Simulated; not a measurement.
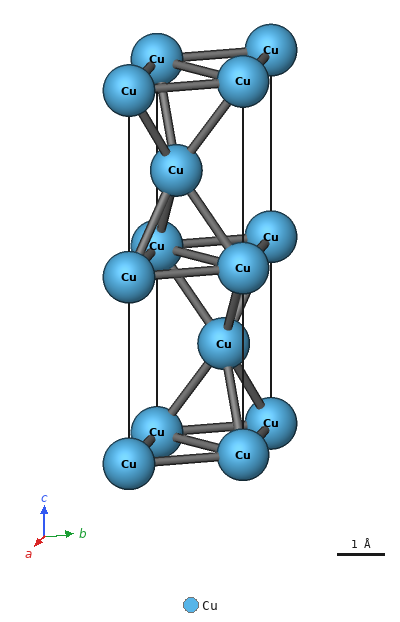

The structure as given in the input (ball-and-stick view of the cell of the calculation, seen slightly off an axis). Near neighbours in the crystal (not all of them lie inside the picture): Cu has 12 Cu at 2.53 Å.

**Geometry relaxation of Cu (part 1 of 2)**

System: Cu (P6₃/mmc, 4 atoms in the cell).
Method: DFT PBE, scalar-relativistic, plane waves, PAW, PAW set soft_1, no spin polarisation.

The structure derives from a Materials Project entry.

### Input
```yaml
crystal:
  lattice:
    - [2.5307640267, 0.0, 0.0]
    - [-1.2653820134, 2.1917059381, 0.0]
    - [0.0, 0.0, 8.26181508]
  atoms:
    - { symbol: Cu, position: [0.0, 0.0, 0.0] }
    - { symbol: Cu, position: [0.33333333, 0.66666667, 0.25] }
    - { symbol: Cu, position: [0.0, 0.0, 0.5] }
    - { symbol: Cu, position: [0.66666667, 0.33333333, 0.75] }
basis:
  ecutwfc: 520.0
kpoints:
  mp_grid: { grid: [18, 18, 6] }
hamiltonian:
  xc: pbe
  pseudopotentials: { kind: paw, paw: { folder: soft_1 } }
scf:
  occupations: { method: gaussian, width: 0.1 }
output:
  forces: true
  stress: true
  eigenvalues: true
  write_density: true
  write_potential: true
  elf: true
  volumetric_format: npy
relax:
  adjacent_minimum: "off"
  f_tol: 0.005
  max_steps: 80
  cell: { stress_tol: 0.05 }
```

Run on 4 threads of AMD EPYC (Zen 3), 32 GiB of memory available, shared host.

Launched with:
```bash
dft run input.yaml --threads 4 --pin off --max-ram 8192MiB --backend cpu --events-out ev --progress --plain --runs-dir out
```

### What the program printed
```
Engine: dft, x86_64-unknown-linux-gnu
Pseudopotentials: kind: paw
Pseudopotential: Cu, paw, valence charge 19, recommended cutoff 420 eV (normal), [file]
Functional definition: PBE
  parameter kappa = 0.804
  parameter beta = 0.06672455060314922
  exchange = pbe_x(kappa = kappa, mu = beta*pi^2/3)
  correlation = pbe_c(beta = beta)
Crystal: 4 atoms, lattice volume = 45.826 Å³
Basis set: ecut = 520 eV, 1243 PW (Γ), exchange–correlation on 40×40×128 points (8 copies of the dense FFT grid, shifted against one another)
Bands: 46, of which v1, the nominal top of the filled ones, is band 38 counted from 1 (37 counted from 0)
Symmetry: 24 space group operations
Space group: P63/mmc (ITA 194), of the structure as read, at distance tolerance 3.6e-5 Å
k-points: 148 of 1944
Non-local potential: Cu, projectors of the file, l = 0: 3, l = 1: 2, l = 2: 3, l = 3: 1
PAW form: soft (Blöchl's): semilocal exchange-correlation on the pseudo side does not see the compensation charge
PAW one-centre angular grid: Cu, 590 points (default); XC on 64 Gauss nodes
Initial density: superposition of atomic densities (chi_scale 0.1, normalization cell)
Initial wavefunctions: pseudopotential atomic-orbital guess
Functional: x = pbe(κ = 0.804, μ = 0.2195149727645171), c = pbe(β = 0.06672455060314922)
SCF iter   1: F=—  HF=-26504.417424 eV  |F-HF|=—  |Δ(HF+E_count)|=         —  Δρ=2.72e-1  dr2=2.02e1  ethr=3.10e-3  ⟨swp⟩=4.8  Hψ=20919  notcnv=0  defer=102
preconditioner: auto → Kerker (q_TF=auto, 2.968 Å⁻¹)  [metal: Δε(μ)=0.030 eV  Ē_g=10.101 eV  σ=0.100 eV  W_gap=0.17  n_scr=24 (ndim 8)  ℏωp=36.4 eV  f_vac=0.000  D(μ)=2.22/eV (n_scr^D=12)]
SCF iter   2: F=—  HF=-26501.339386 eV  |F-HF|=—  |Δ(HF+E_count)|=    3.08e0  Δρ=7.16e-2  dr2=1.81e0  ethr=3.10e-3  ⟨swp⟩=2.1  Hψ=13247  notcnv=0  defer=379
SCF iter   3: F=—  HF=-26500.784789 eV  |F-HF|=—  |Δ(HF+E_count)|=   5.55e-1  Δρ=4.72e-2  dr2=8.04e-1  ethr=2.39e-3  ⟨swp⟩=2.0  Hψ=8420  notcnv=0  defer=383
SCF iter   4: F=—  HF=-26500.638470 eV  |F-HF|=—  |Δ(HF+E_count)|=   1.46e-1  Δρ=1.01e-2  dr2=2.42e-2  ethr=1.06e-3  ⟨swp⟩=2.0  Hψ=10021  notcnv=0  defer=384
SCF iter   5: F=—  HF=-26500.687157 eV  |F-HF|=—  |Δ(HF+E_count)|=   4.87e-2  Δρ=2.09e-3  dr2=1.20e-3  ethr=3.18e-5  ⟨swp⟩=2.2  Hψ=12186  notcnv=0  defer=384
SCF iter   6: F=—  HF=-26500.689453 eV  |F-HF|=—  |Δ(HF+E_count)|=   2.30e-3  Δρ=1.03e-3  dr2=3.00e-4  ethr=1.58e-6  ⟨swp⟩=2.0  Hψ=11893  notcnv=0  defer=384
SCF iter   7: F=—  HF=-26500.689453 eV  |F-HF|=—  |Δ(HF+E_count)|=   2.27e-7  Δρ=5.21e-4  dr2=8.03e-5  ethr=3.94e-7  ⟨swp⟩=2.0  Hψ=11800  notcnv=0  defer=384
SCF iter   8: F=—  HF=-26500.689425 eV  |F-HF|=—  |Δ(HF+E_count)|=   2.82e-5  Δρ=8.46e-5  dr2=2.42e-6  ethr=1.06e-7  ⟨swp⟩=2.1  Hψ=9292  notcnv=0  defer=384
SCF iter   9: F=-26500.689425 eV  HF=-26500.689425 eV  |F-HF|=2.51e-9  |Δ(HF+E_count)|=   6.79e-7  Δρ=1.33e-5  dr2=5.74e-8  ethr=1.32e-10  ⟨swp⟩=11.2  Hψ=47693  notcnv=0
SCF 1 converged in 9 iterations: F = -26500.689425 eV  dr2 = 5.74e-8
  greatest PAW one-centre occupation: 0.999 electrons in one spin orbital (limit 2), on the Cu atom at site 2 (counted from 0), in its partial waves of l = 0
relax step   1: F+E_penalty+E_count = -26500.68942529 eV  Δ(F+E_penalty+E_count) = +0.000e0 eV  max|allowed force component| = 9.252e-18 eV/Å  Δτ_max = 0.0000 Å  P = +6.663 GPa  Ω = 45.826 Å³  (9 SCF iters, dr2 threshold 1.00e-7 eV, accepted)
Crystal: 4 atoms, lattice volume = 46.784 Å³
Basis set: ecut = 520 eV, 1279 PW (Γ), exchange–correlation on 40×40×128 points (8 copies of the dense FFT grid, shifted against one another)
Initial density: handed on by an earlier stage of this run
Initial wavefunctions: those handed on with the density
iter 1 solved again at ethr=2.33e-5 eV; its pass at ethr=3.10e-3 eV (dr2=1.77e-2 eV) is discarded
SCF iter   1: F=—  HF=-26500.722384 eV  |F-HF|=—  |Δ(HF+E_count)|=         —  Δρ=7.78e-3  dr2=1.78e-2  ethr=2.33e-5  ⟨swp⟩=1.1  Hψ=27404  notcnv=0
preconditioner: auto → Kerker (q_TF=auto, 2.958 Å⁻¹)  [metal: Δε(μ)=0.016 eV  Ē_g=10.941 eV  σ=0.100 eV  W_gap=0.09  n_scr=24 (ndim 8)  ℏωp=36.0 eV  f_vac=0.000  D(μ)=1.43/eV (n_scr^D=6)]
SCF iter   2: F=—  HF=-26500.719157 eV  |F-HF|=—  |Δ(HF+E_count)|=   3.23e-3  Δρ=1.65e-3  dr2=1.13e-3  ethr=2.33e-5  ⟨swp⟩=2.5  Hψ=9721  notcnv=0
SCF iter   3: F=—  HF=-26500.718656 eV  |F-HF|=—  |Δ(HF+E_count)|=   5.01e-4  Δρ=1.14e-3  dr2=5.44e-4  ethr=1.49e-6  ⟨swp⟩=2.0  Hψ=9663  notcnv=0
SCF iter   4: F=—  HF=-26500.718618 eV  |F-HF|=—  |Δ(HF+E_count)|=   3.81e-5  Δρ=4.48e-4  dr2=3.38e-5  ethr=7.16e-7  ⟨swp⟩=2.0  Hψ=9694  notcnv=0
SCF iter   5: F=—  HF=-26500.718682 eV  |F-HF|=—  |Δ(HF+E_count)|=   6.40e-5  Δρ=2.21e-4  dr2=1.17e-5  ethr=4.45e-8  ⟨swp⟩=2.0  Hψ=9867  notcnv=0
SCF iter   6: F=—  HF=-26500.718687 eV  |F-HF|=—  |Δ(HF+E_count)|=   5.37e-6  Δρ=1.91e-5  dr2=9.07e-8  ethr=5.26e-10  ⟨swp⟩=7.1  Hψ=51653  notcnv=0
SCF iter   7: F=-26500.718687 eV  HF=-26500.718687 eV  |F-HF|=5.06e-8  |Δ(HF+E_count)|=   5.03e-8  Δρ=1.20e-5  dr2=4.12e-8  ethr=1.19e-10  ⟨swp⟩=6.5  Hψ=36544  notcnv=0
SCF 2 converged in 7 iterations: F = -26500.718687 eV  dr2 = 4.12e-8
relax step   2: F+E_penalty+E_count = -26500.71868702 eV  Δ(F+E_penalty+E_count) = -2.926e-2 eV  max|allowed force component| = 2.082e-17 eV/Å  Δτ_max = 0.0000 Å  P = +3.247 GPa  Ω = 46.784 Å³  energy of the carried Pulay correction = -1.867e-4 eV  (7 SCF iters, dr2 threshold 4.00e-7 eV, accepted)
Crystal: 4 atoms, lattice volume = 47.733 Å³
iter 1 solved again at ethr=2.26e-5 eV; its pass at ethr=3.10e-3 eV (dr2=1.72e-2 eV) is discarded
SCF iter   1: F=—  HF=-26500.732231 eV  |F-HF|=—  |Δ(HF+E_count)|=         —  Δρ=7.57e-3  dr2=1.73e-2  ethr=2.26e-5  ⟨swp⟩=1.1  Hψ=27338  notcnv=0
preconditioner: auto → Kerker (q_TF=auto, 2.948 Å⁻¹)  [metal: Δε(μ)=0.026 eV  Ē_g=10.774 eV  σ=0.100 eV  W_gap=0.15  n_scr=24 (ndim 8)  ℏωp=35.7 eV  f_vac=0.000  D(μ)=1.42/eV (n_scr^D=6)]
SCF iter   2: F=—  HF=-26500.729114 eV  |F-HF|=—  |Δ(HF+E_count)|=   3.12e-3  Δρ=1.59e-3  dr2=1.09e-3  ethr=2.26e-5  ⟨swp⟩=2.4  Hψ=9562  notcnv=0
SCF iter   3: F=—  HF=-26500.728646 eV  |F-HF|=—  |Δ(HF+E_count)|=   4.68e-4  Δρ=1.08e-3  dr2=4.99e-4  ethr=1.43e-6  ⟨swp⟩=2.0  Hψ=9604  notcnv=0
SCF iter   4: F=—  HF=-26500.728612 eV  |F-HF|=—  |Δ(HF+E_count)|=   3.44e-5  Δρ=4.18e-4  dr2=3.19e-5  ethr=6.57e-7  ⟨swp⟩=2.0  Hψ=9723  notcnv=0
SCF iter   5: F=—  HF=-26500.728681 eV  |F-HF|=—  |Δ(HF+E_count)|=   6.87e-5  Δρ=9.75e-5  dr2=3.38e-6  ethr=4.19e-8  ⟨swp⟩=2.0  Hψ=10076  notcnv=0
SCF iter   6: F=—  HF=-26500.728679 eV  |F-HF|=—  |Δ(HF+E_count)|=   1.09e-6  Δρ=3.13e-5  dr2=3.11e-7  ethr=5.26e-10  ⟨swp⟩=6.1  Hψ=43628  notcnv=0
SCF iter   7: F=-26500.728679 eV  HF=-26500.728679 eV  |F-HF|=1.61e-7  |Δ(HF+E_count)|=   7.00e-8  Δρ=2.02e-5  dr2=1.17e-7  ethr=4.10e-10  ⟨swp⟩=7.7  Hψ=39487  notcnv=0
SCF 3 converged in 7 iterations: F = -26500.728679 eV  dr2 = 1.17e-7
  Residual-converged pass: ⟨swp⟩=1.0  Hψ=7406  notcnv=0  max |occ|·‖R‖ = 7.1e-9 eV (tolerance 1.0e-8 eV)  dr2=1.17e-7  dr2_onsite=1.61e-7  max |Δocc| = 5.3e-11
relax step   3: F+E_penalty+E_count = -26500.72867927 eV  Δ(F+E_penalty+E_count) = -9.992e-3 eV  max|allowed force component| = 1.156e-17 eV/Å  Δτ_max = 0.0000 Å  P = +0.247 GPa  Ω = 47.733 Å³  energy of the carried Pulay correction = -3.679e-4 eV  (7 SCF iters, dr2 threshold 4.00e-7 eV, accepted)
Crystal: 4 atoms, lattice volume = 47.818 Å³
iter 1 solved again at ethr=1.80e-7 eV; its pass at ethr=3.10e-3 eV (dr2=1.37e-4 eV) is discarded
SCF iter   1: F=—  HF=-26500.728756 eV  |F-HF|=—  |Δ(HF+E_count)|=         —  Δρ=6.76e-4  dr2=1.38e-4  ethr=1.80e-7  ⟨swp⟩=2.0  Hψ=22807  notcnv=0
preconditioner: auto → Kerker (q_TF=auto, 2.947 Å⁻¹)  [metal: Δε(μ)=0.011 eV  Ē_g=10.719 eV  σ=0.100 eV  W_gap=0.06  n_scr=24 (ndim 8)  ℏωp=35.6 eV  f_vac=0.000  D(μ)=1.45/eV (n_scr^D=6)]
SCF iter   2: F=—  HF=-26500.728731 eV  |F-HF|=—  |Δ(HF+E_count)|=   2.49e-5  Δρ=1.50e-4  dr2=9.57e-6  ethr=1.80e-7  ⟨swp⟩=2.5  Hψ=9654  notcnv=0
SCF iter   3: F=—  HF=-26500.728727 eV  |F-HF|=—  |Δ(HF+E_count)|=   4.02e-6  Δρ=9.85e-5  dr2=4.18e-6  ethr=1.26e-8  ⟨swp⟩=2.0  Hψ=9493  notcnv=0
SCF iter   4: F=—  HF=-26500.728727 eV  |F-HF|=—  |Δ(HF+E_count)|=   2.82e-7  Δρ=3.73e-5  dr2=2.64e-7  ethr=5.50e-9  ⟨swp⟩=2.0  Hψ=9545  notcnv=0
iter 5 did not close the SCF: its close was put off for the readings that it lacked (scf_convergence_deferred on its scf_iter line)
SCF iter   5: F=-26500.728727 eV  HF=-26500.728727 eV  |F-HF|=1.51e-8  |Δ(HF+E_count)|=   5.07e-7  Δρ=7.11e-6  dr2=1.66e-8  ethr=3.48e-10  ⟨swp⟩=2.0  Hψ=10079  notcnv=0
SCF iter   6: F=-26500.728727 eV  HF=-26500.728727 eV  |F-HF|=2.74e-9  |Δ(HF+E_count)|=   1.82e-8  Δρ=3.48e-6  dr2=3.54e-9  ethr=2.18e-11  ⟨swp⟩=5.0  Hψ=36069  notcnv=0
SCF 4 converged in 6 iterations: F = -26500.728727 eV  dr2 = 3.54e-9
relax step   4: F+E_penalty+E_count = -26500.72872736 eV  Δ(F+E_penalty+E_count) = -4.810e-5 eV  max|allowed force component| = 1.561e-17 eV/Å  Δτ_max = 0.0000 Å  P = -0.006 GPa  Ω = 47.818 Å³  energy of the carried Pulay correction = -3.840e-4 eV  (6 SCF iters, dr2 threshold 1.68e-7 eV, accepted)
Initial wavefunctions: pseudopotential atomic-orbital guess (no wavefunctions were taken with the density)
iter 1 solved again at ethr=3.11e-9 eV; its pass at ethr=3.10e-3 eV (dr2=2.37e-6 eV) is discarded
SCF iter   1: F=—  HF=-26500.728874 eV  |F-HF|=—  |Δ(HF+E_count)|=         —  Δρ=4.57e-4  dr2=2.34e-6  ethr=3.11e-9  ⟨swp⟩=3.1  Hψ=41375  notcnv=0
preconditioner: auto → Kerker (q_TF=auto, 2.947 Å⁻¹)  [metal: Δε(μ)=0.011 eV  Ē_g=10.716 eV  σ=0.100 eV  W_gap=0.06  n_scr=24 (ndim 8)  ℏωp=35.6 eV  f_vac=0.000  D(μ)=1.46/eV (n_scr^D=6)]
SCF iter   2: F=—  HF=-26500.729113 eV  |F-HF|=—  |Δ(HF+E_count)|=   2.39e-4  Δρ=2.46e-4  dr2=2.21e-6  ethr=3.08e-9  ⟨swp⟩=2.5  Hψ=10591  notcnv=0
SCF iter   3: F=—  HF=-26500.729195 eV  |F-HF|=—  |Δ(HF+E_count)|=   8.19e-5  Δρ=3.44e-5  dr2=1.77e-7  ethr=2.91e-9  ⟨swp⟩=2.6  Hψ=9910  notcnv=0
SCF iter   4: F=—  HF=-26500.729195 eV  |F-HF|=—  |Δ(HF+E_count)|=   5.74e-8  Δρ=9.44e-6  dr2=6.35e-9  ethr=2.33e-10  ⟨swp⟩=2.0  Hψ=12448  notcnv=0
SCF iter   5: F=—  HF=-26500.729195 eV  |F-HF|=—  |Δ(HF+E_count)|=   1.06e-7  Δρ=4.65e-6  dr2=7.84e-10  ethr=8.35e-12  ⟨swp⟩=2.0  Hψ=10080  notcnv=0
SCF iter   6: F=—  HF=-26500.729195 eV  |F-HF|=—  |Δ(HF+E_count)|=   2.39e-8  Δρ=5.24e-7  dr2=3.43e-11  ethr=1.00e-12  ⟨swp⟩=4.1  Hψ=33442  notcnv=0
SCF iter   7: F=-26500.729195 eV  HF=-26500.729195 eV  |F-HF|=3.64e-11  |Δ(HF+E_count)|=  1.96e-10  Δρ=2.79e-7  dr2=2.15e-11  ethr=1.00e-12  ⟨swp⟩=4.9  Hψ=26519  notcnv=0
SCF 5 converged in 7 iterations: F = -26500.729195 eV  dr2 = 2.15e-11
relax step   5: F+E_penalty+E_count = -26500.72919525 eV  Δ(F+E_penalty+E_count) = -4.679e-4 eV  max|allowed force component| = 9.252e-18 eV/Å  Δτ_max = 0.0000 Å  P = +0.009 GPa  Ω = 47.818 Å³  stress off target by 1.39e-2 GPa  SCF on the basis re-selected at this cell (its energy is not comparable with the rows above)  (7 SCF iters)
```

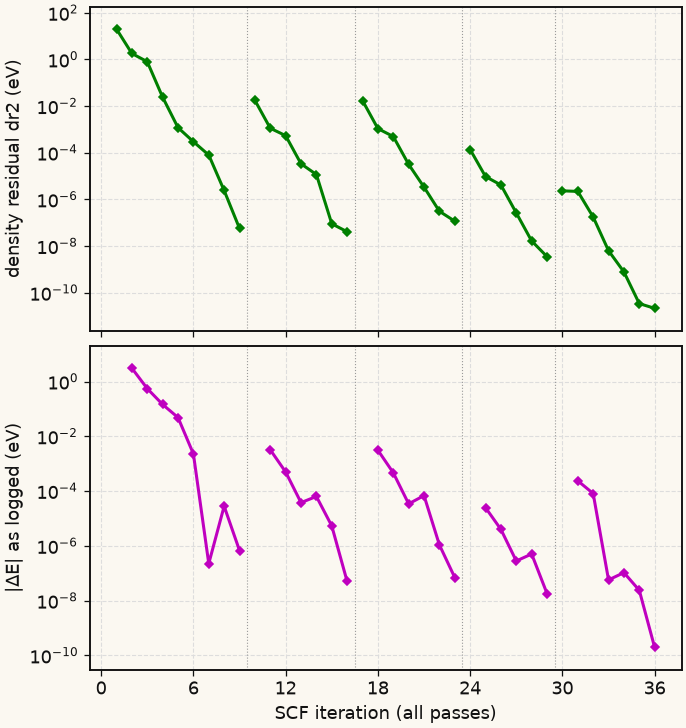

Convergence of the self-consistent field: density residual dr2 and size of the energy change against the SCF iteration. The dotted lines part the SCF passes of the relaxation: geometry steps, rejected trials and re-solves on a re-selected basis. The 5 passes take 6 to 9 iterations each, 36 in all.

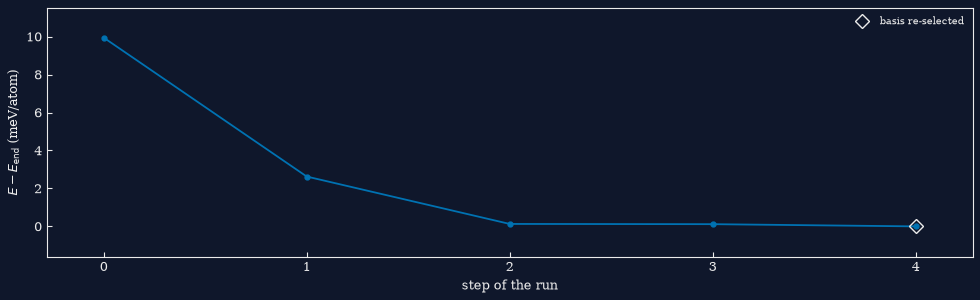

Progress of the relaxation, step by step (the first geometry is step 0 here and step 1 in the log).

Timing: the PBE cell relaxation behind this (4 atoms in its input) needed 28 s (wall time) on 4 threads of AMD EPYC 7R43 (Zen 3). The machine was shared, and the program was a development build.
